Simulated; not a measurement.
# Density of states of MoSi₂ by PBE and PBEsol

MoSi₂ (space group I4/mmm, No. 139); a = 3.200 Å and c = 7.861 Å. The same cell was run with PBE and PBEsol. Each set counts from its own Fermi level. Curves are smoothed (Gaussian, σ = 0.1 eV).

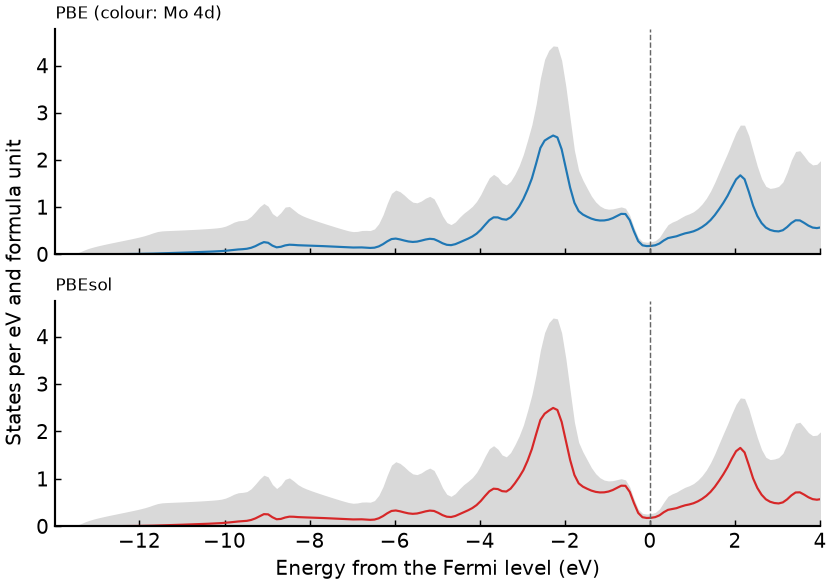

Means are taken over the group of filled bands that holds most of a shell.

| level | states at the Fermi level (per eV and formula unit) | mean energy of filled Mo 4d (eV) | mean energy of filled Si 3p (eV) |
| --- | --- | --- | --- |
| PBE | 0.26 | −3.28 | −4.79 |
| PBEsol | 0.26 | −3.28 | −4.79 |

The mean energies in the table differ by less than 0.1 eV.

Values given without a source come from calculations.

Measured cost of the runs behind these results (SCF, bands and DOS, Si2Mo, 3 atoms, k-mesh 16×16×16, cutoff 420 eV, dense mesh 28×28×28), all on 2 threads of Arm Neoverse V1, shared host:

| level | wall time |
| --- | --- |
| PBE | 33 s |
| PBEsol | 28 s |
